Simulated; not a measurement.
**ZrClO (doublet): PBE, r2SCAN, PBE0, B3LYP, r2SCAN0, wB97M-V, B2PLYP, RPA-PBE over vertical spin and charge gaps, def2-SVP**

How well do these functionals follow the top wave-function level for ZrClO (doublet) over vertical spin and charge gaps?

The runs use an electronic-structure code, Gaussian basis; def2-SVP, all electrons in the functionals, frozen cores in the correlation of double hybrids and RPA.

To be run: PBE, r2SCAN, PBE0, B3LYP, r2SCAN0, wB97M-V, B2PLYP, RPA-PBE, at charge 0, doublet; charge 0, quartet; charge 1, singlet; charge 1, triplet (not every functional at every point).

2 further runs of the same task are left out: 2 set aside as unsound or not needed.

## Step 1: What is computed

The geometry is a PBE0/def2-TZVP stationary point (not a proven minimum). No spin-orbit coupling is included. Elements past krypton take def2 core potentials.

3 atoms, charge 0, spin multiplicity 2.

Atoms are counted from 1 here; the program's logs count them from 0.

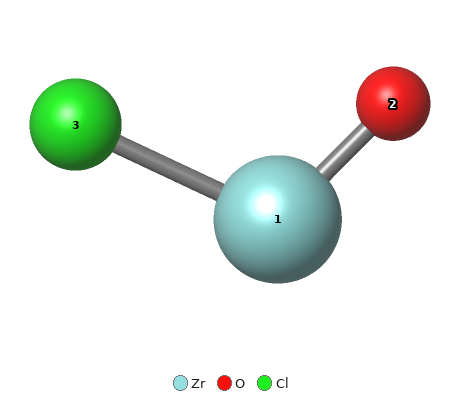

The structure; zirconium light teal, oxygen red, chlorine green; atoms are numbered from 1 in the order of the file.

Coordinates:

```xyz
3
charge 0, multiplicity 2
Zr    0.0000    0.2948    0.4643
O     0.0000   -1.1504    1.4000
Cl    0.0000   -0.2395   -1.8266
```

No dispersion term is added; wB97M-V holds VV10 nonlocal correlation. B3LYP takes the VWN-RPA correlation.

The geometry shown and the zero of energy belong to the point charge 0, doublet. The yardstick, UCCSD(T), and other wave-function levels (R restricted, U unrestricted, valence and pair active spaces) come from earlier runs.

## Step 2: PBE, charge 0, doublet

The input, in.yaml:

```yaml
crystal:
  periodic: [false, false, false]
  atoms:
    - {symbol: Zr, position_ang: [0.000000, 0.294847, 0.464332]}
    - {symbol: O, position_ang: [0.000000, -1.150388, 1.400027]}
    - {symbol: Cl, position_ang: [0.000000, -0.239517, -1.826581]}
basis:
  gaussian: {orbitals: def2-SVP}
magnetization: {spin_polarized: true, initial_magnetization: 1}
hamiltonian: {xc: {name: PBE}}
output: {orbitals: {seedname: orbitals}}
```

Command:

```
dft run in.yaml --threads 1 --pin off --events-out ev --progress --plain --max-ram 4096MiB --backend cpu
```

Standard output (excerpt; [...] marks lines left out):

```text
Functional definition: PBE
  name "PBE"
  cite "Perdew, Burke & Ernzerhof, Phys. Rev. Lett. 77, 3865 (1996) doi:10.1103/PhysRevLett.77.3865"
  parent pbe
[...]
616 factors; their error is unknown
[...]
mean field -15839.92445050 eV, -582.1064868695 hartree, gradient 4.8e-5 eV, S^2 0.753179; 6 other end points of the search recorded, 0 dependent functions left out
reference -15839.92450032 eV, -582.1064887004 hartree; 19, 18 occupied and 44, 45 virtual orbitals, 616 factors
Total energy: -15839.92450032 eV, -582.1064887004 hartree
```

It took 6.5 s on 1 thread of AMD EPYC 7R13, shared host.

From the report: ⟨S²⟩ of the determinant 0.753 (pure doublet: 0.75).

## Step 3: PBE, charge 0, quartet

in.yaml: that of step 2 with these lines changed.

```diff
@@ -8,3 +8,3 @@
   gaussian: {orbitals: def2-SVP}
-magnetization: {spin_polarized: true, initial_magnetization: 1}
+magnetization: {spin_polarized: true, initial_magnetization: 3}
 hamiltonian: {xc: {name: PBE}}
```

Same command.

Standard output (excerpt; [...] marks lines left out):

```text
Functional definition: PBE
  name "PBE"
  cite "Perdew, Burke & Ernzerhof, Phys. Rev. Lett. 77, 3865 (1996) doi:10.1103/PhysRevLett.77.3865"
  parent pbe
[...]
616 factors; their error is unknown
[...]
mean field -15835.81560224 eV, -581.9554894810 hartree, gradient 3.7e-6 eV, S^2 3.753547; 12 other end points of the search recorded, 0 dependent functions left out
reference -15835.81565315 eV, -581.9554913520 hartree; 20, 17 occupied and 43, 46 virtual orbitals, 616 factors
Total energy: -15835.81565315 eV, -581.9554913520 hartree
```

Run time: 22 s. Hardware: 1 thread of AMD EPYC 7R13, shared host.

From the report: ⟨S²⟩ of the determinant 3.754 (pure quartet: 3.75).

From charge 0, doublet: +4.109 eV.

## Step 4: PBE, charge 1, singlet

in.yaml: that of step 3 with these lines changed.

```diff
@@ -8,3 +8,3 @@
   gaussian: {orbitals: def2-SVP}
-magnetization: {spin_polarized: true, initial_magnetization: 3}
+total_charge: 1
 hamiltonian: {xc: {name: PBE}}
```

Same command.

Standard output (excerpt; [...] marks lines left out):

```text
Functional definition: PBE
  name "PBE"
  cite "Perdew, Burke & Ernzerhof, Phys. Rev. Lett. 77, 3865 (1996) doi:10.1103/PhysRevLett.77.3865"
  parent pbe
[...]
616 factors; their error is unknown
[...]
mean field -15832.74757136 eV, -581.8427414256 hartree, gradient 1.3e-5 eV, S^2 0.000000; 0 other end points of the search recorded, 0 dependent functions left out
reference -15832.74763511 eV, -581.8427437684 hartree; 18, 18 occupied and 45, 45 virtual orbitals, 616 factors
Total energy: -15832.74763511 eV, -581.8427437684 hartree
```

It took 1.2 s on 1 thread of AMD EPYC 7R13, shared host.

From charge 0, doublet: +7.177 eV.

## Step 5: PBE, charge 1, triplet

in.yaml: that of step 4 with these lines changed.

```diff
@@ -9,2 +9,3 @@
 total_charge: 1
+magnetization: {spin_polarized: true, initial_magnetization: 2}
 hamiltonian: {xc: {name: PBE}}
```

The command is unchanged.

Standard output (excerpt; [...] marks lines left out):

```text
Functional definition: PBE
  name "PBE"
  cite "Perdew, Burke & Ernzerhof, Phys. Rev. Lett. 77, 3865 (1996) doi:10.1103/PhysRevLett.77.3865"
  parent pbe
[...]
616 factors; their error is unknown
[...]
mean field -15829.49001286 eV, -581.7230283590 hartree, gradient 5.2e-6 eV, S^2 2.004814; 11 other end points of the search recorded, 0 dependent functions left out
reference -15829.49007489 eV, -581.7230306385 hartree; 19, 17 occupied and 44, 46 virtual orbitals, 616 factors
Total energy: -15829.49007489 eV, -581.7230306385 hartree
```

It took 20 s on 1 thread of AMD EPYC 7R13, shared host.

From the report: ⟨S²⟩ of the determinant 2.005 (pure triplet: 2.00).

From charge 0, doublet: +10.434 eV.

## Step 6: r2SCAN, charge 0, doublet

in.yaml: that of step 5 with these lines changed.

```diff
@@ -8,5 +8,3 @@
   gaussian: {orbitals: def2-SVP}
-total_charge: 1
-magnetization: {spin_polarized: true, initial_magnetization: 2}
-hamiltonian: {xc: {name: PBE}}
-output: {orbitals: {seedname: orbitals}}
+magnetization: {spin_polarized: true, initial_magnetization: 1}
+hamiltonian: {xc: {name: r2SCAN}}
```

Same command.

Standard output (excerpt; [...] marks lines left out):

```text
Functional definition: r2SCAN
  name "r2SCAN"
  cite "Furness, Kaplan, Ning, Perdew & Sun, J. Phys. Chem. Lett. 11, 8208 (2020) doi:10.1021/acs.jpclett.0c02405"
  cite "Furness, Kaplan, Ning, Perdew & Sun, J. Phys. Chem. Lett. 11, 9248 (2020) doi:10.1021/acs.jpclett.0c03077"
  parent r2scan
[...]
616 factors; their error is unknown
[...]
mean field -15845.50070448 eV, -582.3114104235 hartree, gradient 6.7e-6 eV, S^2 0.754768; 6 other end points of the search recorded, 0 dependent functions left out
reference -15845.50074780 eV, -582.3114120154 hartree; 19, 18 occupied and 44, 45 virtual orbitals, 616 factors
Total energy: -15845.50074780 eV, -582.3114120154 hartree
```

Wall time 21 s (1 thread of AMD EPYC 7R13, shared host).

From the report: ⟨S²⟩ of the determinant 0.755 (pure doublet: 0.75).

## Step 7: r2SCAN, charge 0, quartet

in.yaml: that of step 6 with these lines changed.

```diff
@@ -8,3 +8,4 @@
   gaussian: {orbitals: def2-SVP}
-magnetization: {spin_polarized: true, initial_magnetization: 1}
+magnetization: {spin_polarized: true, initial_magnetization: 3}
 hamiltonian: {xc: {name: r2SCAN}}
+output: {forces: true}
```

Launched as before.

Standard output:

```text
Functional definition: r2SCAN
  name "r2SCAN"
  cite "Furness, Kaplan, Ning, Perdew & Sun, J. Phys. Chem. Lett. 11, 8208 (2020) doi:10.1021/acs.jpclett.0c02405"
  cite "Furness, Kaplan, Ning, Perdew & Sun, J. Phys. Chem. Lett. 11, 9248 (2020) doi:10.1021/acs.jpclett.0c03077"
  parent r2scan
  parameter k0 = 0.174
  parameter k1 = 0.065
  parameter a1 = 4.9479
  exchange = r2scan_x(k0 = k0, k1 = k1, a1 = a1)
  correlation = r2scan_c
616 factors; their error is unknown
mean field evaluation 1: about -15828.4803 eV, gradient 5.1e1 eV
mean field evaluation 2: about -15614.9450 eV, gradient 1.4e2 eV
mean field evaluation 4: about -15836.5843 eV, gradient 2.7e1 eV
mean field evaluation 8: about -15841.4909 eV, gradient 1.4e0 eV
mean field evaluation 16: about -15841.4804 eV, gradient 3.2e-2 eV
mean field evaluation 32: about -15841.4804 eV, gradient 1.2e-5 eV
mean field evaluation 64: about -15841.4792 eV, gradient 4.5e-1 eV
mean field evaluation 96: about -15841.4283 eV, gradient 1.6e0 eV
mean field evaluation 128: about -15840.2712 eV, gradient 4.0e0 eV
mean field -15841.48043355 eV, -582.1636681920 hartree, gradient 5.0e-6 eV, S^2 3.756666; 12 other end points of the search recorded, 0 dependent functions left out
the calculation of the forces begins
reference -15841.48048013 eV, -582.1636699036 hartree; 20, 17 occupied and 43, 46 virtual orbitals, 616 factors
Total energy: -15841.48048013 eV, -582.1636699036 hartree
Atom 0 at     0.000000     0.294847     0.464332 Å, force     0.000000     4.786713    -2.560921 eV/Å
Atom 1 at     0.000000    -1.150388     1.400027 Å, force    -0.000000    -4.796257     3.448602 eV/Å
Atom 2 at     0.000000    -0.239517    -1.826581 Å, force     0.000000     0.009543    -0.887681 eV/Å
Dipole moment:    -0.000000     0.328834     0.057106 e Å
```

Run time: 50 s. Hardware: 1 thread of AMD EPYC 7R13, shared host.

From the report: ⟨S²⟩ of the determinant 3.757 (pure quartet: 3.75).

From charge 0, doublet: +4.020 eV.

## Step 8: r2SCAN, charge 1, singlet

in.yaml: that of step 7 with these lines changed.

```diff
@@ -8,4 +8,3 @@
   gaussian: {orbitals: def2-SVP}
-magnetization: {spin_polarized: true, initial_magnetization: 3}
+total_charge: 1
 hamiltonian: {xc: {name: r2SCAN}}
-output: {forces: true}
```

Launched as before.

Standard output (excerpt; [...] marks lines left out):

```text
Functional definition: r2SCAN
  name "r2SCAN"
  cite "Furness, Kaplan, Ning, Perdew & Sun, J. Phys. Chem. Lett. 11, 8208 (2020) doi:10.1021/acs.jpclett.0c02405"
  cite "Furness, Kaplan, Ning, Perdew & Sun, J. Phys. Chem. Lett. 11, 9248 (2020) doi:10.1021/acs.jpclett.0c03077"
  parent r2scan
[...]
616 factors; their error is unknown
[...]
mean field -15838.22214679 eV, -582.0439283620 hartree, gradient 2.4e-5 eV, S^2 0.000000; 0 other end points of the search recorded, 0 dependent functions left out
reference -15838.22217233 eV, -582.0439293004 hartree; 18, 18 occupied and 45, 45 virtual orbitals, 616 factors
Total energy: -15838.22217233 eV, -582.0439293004 hartree
```

Run time: 2.6 s. Hardware: 1 thread of AMD EPYC 7R13, shared host.

From charge 0, doublet: +7.279 eV.

## Step 9: r2SCAN, charge 1, triplet

in.yaml: that of step 8 with these lines changed.

```diff
@@ -9,2 +9,3 @@
 total_charge: 1
+magnetization: {spin_polarized: true, initial_magnetization: 2}
 hamiltonian: {xc: {name: r2SCAN}}
```

The command is unchanged.

Standard output (excerpt; [...] marks lines left out):

```text
Functional definition: r2SCAN
  name "r2SCAN"
  cite "Furness, Kaplan, Ning, Perdew & Sun, J. Phys. Chem. Lett. 11, 8208 (2020) doi:10.1021/acs.jpclett.0c02405"
  cite "Furness, Kaplan, Ning, Perdew & Sun, J. Phys. Chem. Lett. 11, 9248 (2020) doi:10.1021/acs.jpclett.0c03077"
  parent r2scan
[...]
616 factors; their error is unknown
[...]
mean field -15835.00984477 eV, -581.9258784402 hartree, gradient 3.9e-6 eV, S^2 2.010736; 14 other end points of the search recorded, 0 dependent functions left out
reference -15835.00988667 eV, -581.9258799798 hartree; 19, 17 occupied and 44, 46 virtual orbitals, 616 factors
Total energy: -15835.00988667 eV, -581.9258799798 hartree
```

Run time: 49 s. Hardware: 1 thread of AMD EPYC 7R13, shared host.

From the report: ⟨S²⟩ of the determinant 2.011 (pure triplet: 2.00).

From charge 0, doublet: +10.491 eV.

## Step 10: PBE0, charge 0, doublet

in.yaml: that of step 9 with these lines changed.

```diff
@@ -8,4 +8,4 @@
   gaussian: {orbitals: def2-SVP}
-total_charge: 1
-magnetization: {spin_polarized: true, initial_magnetization: 2}
-hamiltonian: {xc: {name: r2SCAN}}
+magnetization: {spin_polarized: true, initial_magnetization: 1}
+hamiltonian: {xc: {name: PBE0}}
+output: {orbitals: {seedname: orbitals}}
```

Launched as before.

Standard output (excerpt; [...] marks lines left out):

```text
Functional definition: PBE0
  name "PBE0"
  cite "Adamo & Barone, J. Chem. Phys. 110, 6158 (1999) doi:10.1063/1.478522"
  cite "Perdew, Burke & Ernzerhof, Phys. Rev. Lett. 77, 3865 (1996) doi:10.1103/PhysRevLett.77.3865"
  parent pbe
[...]
614 factors; integrals over basis functions are off by at most 7.4e-4 eV
[...]
mean field -15839.87835605 eV, -582.1047929297 hartree, gradient 1.4e-5 eV, S^2 0.753730; 1 other end points of the search recorded, 0 dependent functions left out
reference -15839.87839447 eV, -582.1047943414 hartree; 19, 18 occupied and 44, 45 virtual orbitals, 614 factors
Total energy: -15839.87839447 eV, -582.1047943414 hartree
```

Run time: 4 s. Hardware: 1 thread of AMD EPYC 7R13, shared host.

From the report: ⟨S²⟩ of the determinant 0.754 (pure doublet: 0.75).

## Step 11: PBE0, charge 0, quartet

in.yaml: that of step 10 with these lines changed.

```diff
@@ -8,4 +8,4 @@
   gaussian: {orbitals: def2-SVP}
-magnetization: {spin_polarized: true, initial_magnetization: 1}
+magnetization: {spin_polarized: true, initial_magnetization: 3}
 hamiltonian: {xc: {name: PBE0}}
-output: {orbitals: {seedname: orbitals}}
+output: {forces: true, orbitals: {seedname: orbitals}}
```

Launched as before.

Standard output:

```text
Functional definition: PBE0
  name "PBE0"
  cite "Adamo & Barone, J. Chem. Phys. 110, 6158 (1999) doi:10.1063/1.478522"
  cite "Perdew, Burke & Ernzerhof, Phys. Rev. Lett. 77, 3865 (1996) doi:10.1103/PhysRevLett.77.3865"
  parent pbe
  parameter a = 0.25
  parameter kappa = 0.804
  parameter beta = 0.06672455060314922
  exchange = (1 - a)*pbe_x(kappa = kappa, mu = beta*pi^2/3) + a*exact_x
  correlation = pbe_c(beta = beta)
614 factors; integrals over basis functions are off by at most 7.4e-4 eV
mean field evaluation 1: about -15824.2997 eV, gradient 4.8e1 eV
mean field evaluation 2: about -15655.3521 eV, gradient 1.5e2 eV
mean field evaluation 4: about -15834.7263 eV, gradient 1.2e1 eV
mean field evaluation 8: about -15835.7455 eV, gradient 3.9e-1 eV
mean field evaluation 16: about -15835.8191 eV, gradient 7.8e-2 eV
mean field evaluation 32: about -15835.8211 eV, gradient 2.6e-4 eV
mean field evaluation 64: about -15835.5351 eV, gradient 4.3e0 eV
mean field -15835.82106941 eV, -581.9556903960 hartree, gradient 2.7e-6 eV, S^2 3.757757; 4 other end points of the search recorded, 0 dependent functions left out
the calculation of the forces begins
reference -15835.82110860 eV, -581.9556918358 hartree; 20, 17 occupied and 43, 46 virtual orbitals, 614 factors
Total energy: -15835.82110860 eV, -581.9556918358 hartree
Atom 0 at     0.000000     0.294847     0.464332 Å, force     0.000000     4.954324    -3.079902 eV/Å
Atom 1 at     0.000000    -1.150388     1.400027 Å, force    -0.000000    -5.048397     3.615751 eV/Å
Atom 2 at     0.000000    -0.239517    -1.826581 Å, force    -0.000000     0.094073    -0.535849 eV/Å
Dipole moment:    -0.000000     0.328587     0.162247 e Å
```

Run time: 8 s. Hardware: 1 thread of AMD EPYC 7R13, shared host.

From the report: ⟨S²⟩ of the determinant 3.758 (pure quartet: 3.75).

From charge 0, doublet: +4.057 eV.

## Step 12: PBE0, charge 1, singlet

in.yaml: that of step 11 with these lines changed.

```diff
@@ -8,4 +8,4 @@
   gaussian: {orbitals: def2-SVP}
-magnetization: {spin_polarized: true, initial_magnetization: 3}
+total_charge: 1
 hamiltonian: {xc: {name: PBE0}}
-output: {forces: true, orbitals: {seedname: orbitals}}
+output: {orbitals: {seedname: orbitals}}
```

The command is unchanged.

Standard output (excerpt; [...] marks lines left out):

```text
Functional definition: PBE0
  name "PBE0"
  cite "Adamo & Barone, J. Chem. Phys. 110, 6158 (1999) doi:10.1063/1.478522"
  cite "Perdew, Burke & Ernzerhof, Phys. Rev. Lett. 77, 3865 (1996) doi:10.1103/PhysRevLett.77.3865"
  parent pbe
[...]
614 factors; integrals over basis functions are off by at most 7.4e-4 eV
[...]
mean field -15832.58013777 eV, -581.8365883546 hartree, gradient 2.6e-5 eV, S^2 0.000000; 0 other end points of the search recorded, 0 dependent functions left out
reference -15832.58018671 eV, -581.8365901532 hartree; 18, 18 occupied and 45, 45 virtual orbitals, 614 factors
Total energy: -15832.58018671 eV, -581.8365901532 hartree
```

Wall time 1.5 s (1 thread of AMD EPYC 7R13, shared host).

From charge 0, doublet: +7.298 eV.

(Continued in part 2 of 3.)
